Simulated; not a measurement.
## Ti2Cd: single-point calculation

The run: single-point calculation of Ti2Cd (I4/mmm, 3 atoms in the cell). Method and program: DFT, r2SCAN, plane waves, PAW, no spin polarisation.

The structure derives from an entry of the Crystallography Open Database. Figures and captions count atoms from 1; the log counts them from 0 in places.

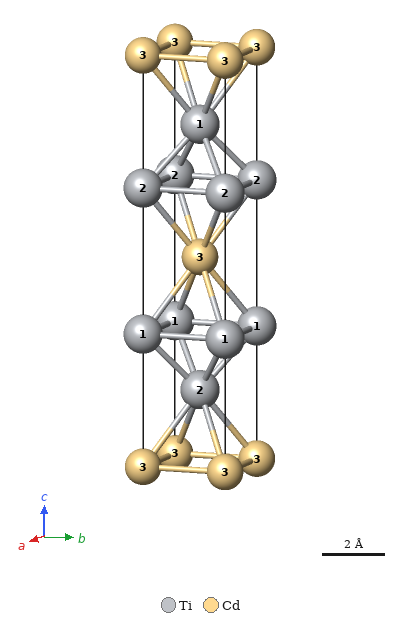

Figure 1. The input geometry (ball-and-stick view of the cell 2 times as large as that of the calculation, set on its symmetry axes, seen slightly off an axis; atoms are numbered from 1 in the order of the input). An atom can appear more than once, as a periodic image. Near neighbours in the periodic cell (some may lie outside the picture): Ti has 4 Cd at 3.14 Å and 8 Ti at 2.81 to 2.85 Å; Cd has 4 Cd at 2.85 Å and 8 Ti at 3.14 Å.

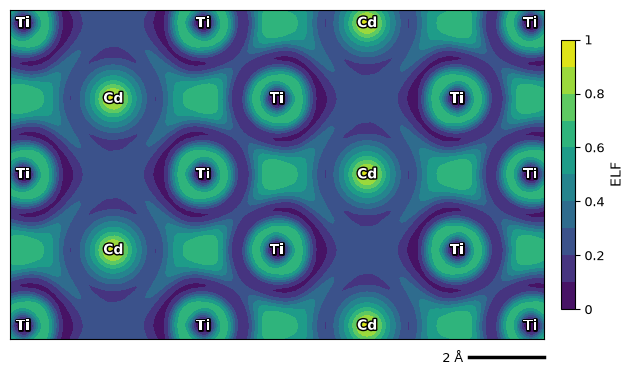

Figure 2. Electron localisation function on the (110) plane of the conventional cell. The section cuts through Ti and Cd sites. Ti–Ti (2.81 Å): the ELF is about 0.25 at the midpoint (no shared electron pair). Ti–Cd (3.14 Å): the ELF is about 0.35 at the midpoint, as expected for nearly free electrons, as in a simple metal.The strong features right at Ti and Cd lie inside the PAW spheres (semicore, d or f shells) and say nothing about bonding. Core electrons are frozen (PAW), so the fields are smoothed inside the atomic spheres.

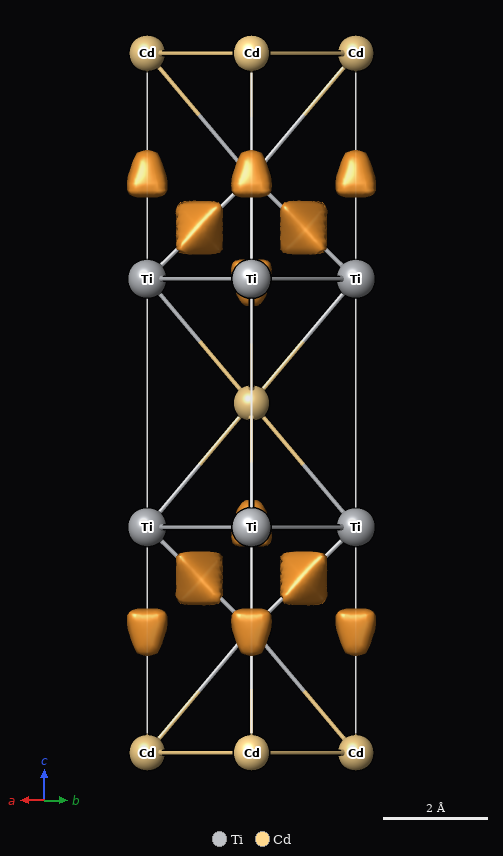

Figure 3. Isosurface of the electron localisation function at 0.6 (orange), seen along [110]. Only the valence region is drawn (cores and ρ < 0.01 e/Å³ removed). Sticks mark near contacts. The outline is the cell set on symmetry axes. Values along the shortest contacts: Ti–Ti (2.81 Å): the ELF is about 0.25 at the midpoint (no shared electron pair). Cd–Cd (2.85 Å): the ELF is about 0.20 at the midpoint (no localised pair between them).

These pictures come from the run below.

## The input
```yaml
crystal:
  lattice:
    - [-1.4265115425, 1.4265115425, 6.7664563126]
    - [1.4265115425, -1.4265115425, 6.7664563126]
    - [1.4265115425, 1.4265115425, -6.7664563126]
  atoms:
    - { symbol: Ti, position: [0.3224684527, 0.3224684527, 0.0] }
    - { symbol: Ti, position: [0.6775315473, 0.6775315473, 0.0] }
    - { symbol: Cd, position: [0.0, 0.0, 0.0] }
basis:
  ecutwfc: 500
  ecutrho_ratio: 4
kpoints:
  mp_grid: { grid: [16, 16, 16], shift: [0.5, 0.5, 0.5] }
hamiltonian:
  xc: r2scan
scf:
  occupations: { method: gaussian, width: 0.1 }
output:
  forces: true
  stress: true
  write_density: true
  write_potential: true
  elf: true
  volumetric_format: npy
```

Launch command:
```bash
dft run input.yaml --threads 4 --pin off --max-ram 9216MiB --backend cpu --events-out ev --progress --plain --runs-dir out
```

## Output
```
basis.fft_grid_basis auto: the FFT boxes are laid along the combinations [[1, -1, 0], [0, 1, 0], [1, 0, 1]] of the cell's own vectors, 4.035, 7.061 and 2.853 Å long. The dense box has 30×54×24 points. Along the cell's own vectors, as sized, it would have 54×54×54, 4.05 times as many. Of the 16 symmetry operations that the crystal satisfies within crystal.symmetry.tolerance (time reversal apart; of a slab, those that keep its plane) the dense box along the cell's own vectors carries 16, and the one as laid loses 14 of those. basis.fft_grid_basis: typed keeps the cell's own vectors: state it where this run's energies or levels are differenced outside the engine with another run's, or held beside a run that keeps those vectors. Those combinations have planes normal to reciprocal vector 3, as the cell's own vectors have. Each planar average written beside output.write_density, output.write_potential has a row for each plane of the box: 24. The volumetric files lie along those combinations, not along the cell's own vectors: a cube or XSF file states them, and fields.json those of NumPy files.
Engine: dft, aarch64-unknown-linux-gnu
Pseudopotentials: kind: paw
Pseudopotential: Ti, paw, valence charge 12, recommended cutoff 500 eV (meta_gga), Ti.paw
Pseudopotential: Cd, paw, valence charge 20, recommended cutoff 500 eV (meta_gga), Cd.paw
Functional definition: r2SCAN
  parameter k0 = 0.174
  parameter k1 = 0.065
  parameter a1 = 4.9479
  exchange = r2scan_x(k0 = k0, k1 = k1, a1 = a1)
  correlation = r2scan_c
Crystal: 3 atoms, lattice volume = 55.077 Å³
Basis set: ecut = 500 eV, 1405 PW (Γ), FFT grids on a1−a2, a2, a1+a3, exchange–correlation on 120×216×96 points (64 copies of the dense FFT grid, shifted against one another)
Bands: 27, of which v1, the nominal top of the filled ones, is band 22 counted from 1 (21 counted from 0)
Symmetry: 16 space group operations
Space group: I4/mmm (ITA 139), of the structure as read, at distance tolerance 3.8e-5 Å
k-points: 344 of 4096
Non-local potential: Ti, projectors of the file, l = 0: 3, l = 1: 2, l = 2: 3, l = 3: 1
Non-local potential: Cd, projectors of the file, l = 0: 3, l = 1: 2, l = 2: 2, l = 3: 1
PAW form: soft (Blöchl's): semilocal exchange-correlation on the pseudo side does not see the compensation charge
PAW frozen core: Ti, regenerated for the run's functional (the file was generated under x = pbe(κ = 0.804, μ = 0.2195149727645171), c = pbe(β = 0.06672455060314922))
PAW frozen core: Cd, regenerated for the run's functional (the file was generated under x = pbe(κ = 0.804, μ = 0.2195149727645171), c = pbe(β = 0.06672455060314922))
PAW one-centre angular grid: Ti, 590 points (default); XC on 160 Gauss nodes
PAW one-centre angular grid: Cd, 590 points (default); XC on 160 Gauss nodes
Initial density: superposition of atomic densities (neutral atoms: chi_scale 0, normalization atom), corrected by the library's trained network
Initial wavefunctions: pseudopotential atomic-orbital guess
Functional: x = r2scan, c = r2scan; τ floored in thin density (d = 2e-4 eV/Å³)
SCF iter   1: F=—  HF=-13277.159372 eV  |F-HF|=—  |Δ(HF+E_count)|=         —  Δρ=1.43e-2  dr2=1.23e-1  dr2_τ=2.31e-2  ethr=1.77e-3  ⟨swp⟩=3.7  Hψ=31066  notcnv=0
preconditioner: auto → Kerker (q_TF=auto, 2.628 Å⁻¹)  [metal: Δε(μ)=0.005 eV  Ē_g=7.215 eV  σ=0.100 eV  W_gap=0.03  n_scr=20 (ndim 8)  ℏωp=22.4 eV  f_vac=0.000  D(μ)=1.74/eV (n_scr^D=12)]
SCF iter   2: F=—  HF=-13277.204512 eV  |F-HF|=—  |Δ(HF+E_count)|=   4.51e-2  Δρ=5.06e-3  dr2=1.27e-2  dr2_τ=1.23e-3  ethr=2.79e-4  ⟨swp⟩=2.0  Hψ=18391  notcnv=0  defer=129
SCF iter   3: F=—  HF=-13277.206302 eV  |F-HF|=—  |Δ(HF+E_count)|=   1.79e-3  Δρ=2.56e-3  dr2=3.54e-3  dr2_τ=1.86e-4  ethr=2.88e-5  ⟨swp⟩=2.0  Hψ=10481  notcnv=0  defer=129
SCF iter   4: F=—  HF=-13277.207672 eV  |F-HF|=—  |Δ(HF+E_count)|=   1.37e-3  Δρ=5.13e-4  dr2=3.02e-4  dr2_τ=3.45e-6  ethr=8.04e-6  ⟨swp⟩=2.1  Hψ=11467  notcnv=0  defer=129
SCF iter   5: F=—  HF=-13277.207701 eV  |F-HF|=—  |Δ(HF+E_count)|=   2.89e-5  Δρ=1.26e-4  dr2=4.81e-6  dr2_τ=8.07e-7  ethr=6.86e-7  ⟨swp⟩=2.0  Hψ=10892  notcnv=0  defer=129
SCF iter   6: F=—  HF=-13277.207703 eV  |F-HF|=—  |Δ(HF+E_count)|=   1.74e-6  Δρ=3.56e-5  dr2=1.07e-6  dr2_τ=3.58e-8  ethr=1.09e-8  ⟨swp⟩=2.0  Hψ=13883  notcnv=0  defer=129
SCF iter   7: F=—  HF=-13277.207703 eV  |F-HF|=—  |Δ(HF+E_count)|=   5.27e-7  Δρ=1.67e-5  dr2=3.37e-7  dr2_τ=3.90e-9  ethr=2.44e-9  ⟨swp⟩=2.0  Hψ=12598  notcnv=0  defer=129
SCF iter   8: F=-13277.207703 eV  HF=-13277.207703 eV  |F-HF|=4.33e-9  |Δ(HF+E_count)|=   1.09e-7  Δρ=6.18e-6  dr2=2.59e-8  dr2_τ=5.23e-10  ethr=2.27e-10  ⟨swp⟩=6.8  Hψ=53203  notcnv=0
SCF 1 converged in 8 iterations: F = -13277.207703 eV  dr2 = 2.59e-8
  greatest PAW one-centre occupation: 1.001 electrons in one spin orbital (limit 2), on the Cd atom at site 2 (counted from 0), in its partial waves of l = 0
SCF converged after 8 iterations
Free energy (F): -13277.207703 eV
Harris-Foulkes:  -13277.207703 eV  (|F-HF|=4.33e-9)
Internal energy: -13277.197739 eV  (E = F + TS)
E sigma→0 (E₀):  -13277.202721 eV
Entropy (-TS):   -0.009965 eV (-3.322 meV/atom)
Fermi energy:    14.115965 eV
--- Per-component energies (eV) ---
  E_band       = -747.805736
  E_kinetic    = 1049.550400
  E_local      = -4726.903191  (includes V_loc(G=0)·N_el)
  E_nonlocal   = 46.752784
  E_hartree    = 2138.253387
  E_xc         = -355.292692
  E_vxc        = -513.763639  (∫ρ·V_xc dr)
  E_paw        = -6216.282472  (= ΣΔE_a)
  E_vpaw       = -916.027733  (= ΣTr[D̂ρ^β])
  E_aug_tail   = 0.000189  (compensation charges beyond the density's cutoff)
  E_vtau       = 36.085634  (kinetic-family band-sum trace: ∫τ·v_τ [+ j·A + Jᵃ·Aᵃ] dr)
  E_ewald      = -5212.204459
  E_core_change = -1.071685  (= ΣΔE_core)
  E_smearing   = -0.009965  (= −TS)
  E_closure    = -0.000000  (closes the sum)
  Σ components = -13277.207703   (vs F -13277.207703, Δ=0.00e0)
--- Forces (eV/Å), atoms counted from 1 ---
  atom   1  Ti     0.00000000    -0.00000000     0.01419063
  atom   2  Ti    -0.00000000    -0.00000000    -0.01419063
  atom   3  Cd     0.00000000     0.00000000     0.00000000
  max |Σ_I F_I| component: 3.47e-18 eV/Å
--- Stress (GPa, compression-positive) ---
       -1.043256      -0.000000      -0.000000
       -0.000000      -1.043256       0.000000
        0.000000       0.000000      -0.856481
  P = ⅓ Tr σ = -0.9810 GPa (-9.810 kbar)
--- Band table (eV; the first three rows and the last of 344) ---
  k-point 0: bands = ["-91.5755", "-51.6896", "-51.6895", "-51.6443", "-45.2007", "-45.0841", "-20.5182", "-20.2351", "-20.2233", "-20.0910", "-20.0607", "-20.0544", "4.0281", "4.4867", "5.4006", "5.4222", "5.6755", "6.2427", "10.2854", "10.7314", "12.6417", "13.3316", "14.2324", "15.4953", "15.6793", "16.0258", "16.7310"]
  k-point 1: bands = ["-91.5746", "-51.6962", "-51.6960", "-51.6430", "-45.1830", "-45.0793", "-20.5049", "-20.2884", "-20.2709", "-20.1106", "-20.0895", "-20.0701", "4.2139", "4.6530", "5.2721", "5.3408", "5.5291", "6.7157", "10.7469", "11.0927", "12.8682", "13.5286", "14.4120", "15.2751", "15.6500", "15.9000", "16.3497"]
  k-point 2: bands = ["-91.5732", "-51.7061", "-51.7056", "-51.6412", "-45.1564", "-45.0722", "-20.4937", "-20.3416", "-20.3395", "-20.1739", "-20.1417", "-20.0656", "4.5117", "4.8498", "5.1126", "5.2200", "5.2997", "7.5264", "11.3782", "11.6602", "13.1802", "13.7695", "14.6633", "15.0418", "15.2748", "15.9326", "15.9524"]
  k-point 343: bands = ["-91.5757", "-51.6898", "-51.6871", "-51.6445", "-45.2037", "-45.0851", "-20.5195", "-20.2329", "-20.2035", "-20.1005", "-20.0575", "-20.0422", "3.9946", "4.4528", "5.4050", "5.4542", "5.7003", "6.5752", "8.4526", "11.9913", "12.6191", "13.9432", "14.1923", "15.4510", "15.5185", "16.1402", "16.8391"]
```

## File v_z.tsv
```
# z_ang	v_es[eV]	v_tot[eV]
# format = dft-planar-average/11
# xc	r2scan
# density_cutoff_ev	2000
# datasets	Ti=:simpson_from_first_knot:soft:shift=0	Cd=:simpson_from_first_knot:soft:shift=0
# lattice	-1.426511542	1.426511542	6.766456313
# lattice	1.426511542	-1.426511542	6.766456313
# lattice	1.426511542	1.426511542	-6.766456313
# sites	3
# site	22	0.000000000	0.000000000	4.363937395
# site	22	0.000000000	0.000000000	9.168975230
# site	48	0.000000000	0.000000000	0.000000000
0.000000	4.638247e0	-8.740584e0
0.294200	4.733525e0	-8.617153e0
0.588399	5.014664e0	-8.244523e0
0.882599	5.469433e0	-7.633041e0
1.176799	6.081171e0	-6.792885e0
1.470999	6.830116e0	-5.711198e0
1.765198	7.690438e0	-4.420502e0
2.059398	8.625666e0	-3.022947e0
2.353598	9.584621e0	-1.595769e0
2.647797	1.049958e1	-2.127438e-1
2.941997	1.128402e1	9.373266e-1
3.236197	1.183263e1	1.651448e0
3.530397	1.203449e1	1.882686e0
3.824596	1.183263e1	1.651448e0
4.118796	1.128402e1	9.373266e-1
4.412996	1.049958e1	-2.127438e-1
4.707196	9.584621e0	-1.595769e0
5.001395	8.625666e0	-3.022947e0
5.295595	7.690438e0	-4.420502e0
5.589795	6.830116e0	-5.711198e0
5.883994	6.081171e0	-6.792885e0
6.178194	5.469433e0	-7.633041e0
6.472394	5.014664e0	-8.244523e0
6.766594	4.733525e0	-8.617153e0
```

## Summary

```tsv
quantity	value
outcome	converged
space group (tolerance 0.01 Å)	I4/mmm (139)
electrons treated	44
free energy	−13277.2077 eV
Fermi energy	14.116 eV
pressure	−0.98 GPa
largest force (length of the vector)	0.014 eV/Å
hardware	4 threads of Arm Neoverse V2, 24 GiB of memory available, shared host
wall time	22 s (CPU time 84 s)
peak memory	0.91 GiB
```

## Remarks

Settings chosen away from the usual ones: scf.occupations.method = "gaussian", scf.occupations.width = 0.1, kpoints.mp_grid.shift = [0.5, 0.5, 0.5].
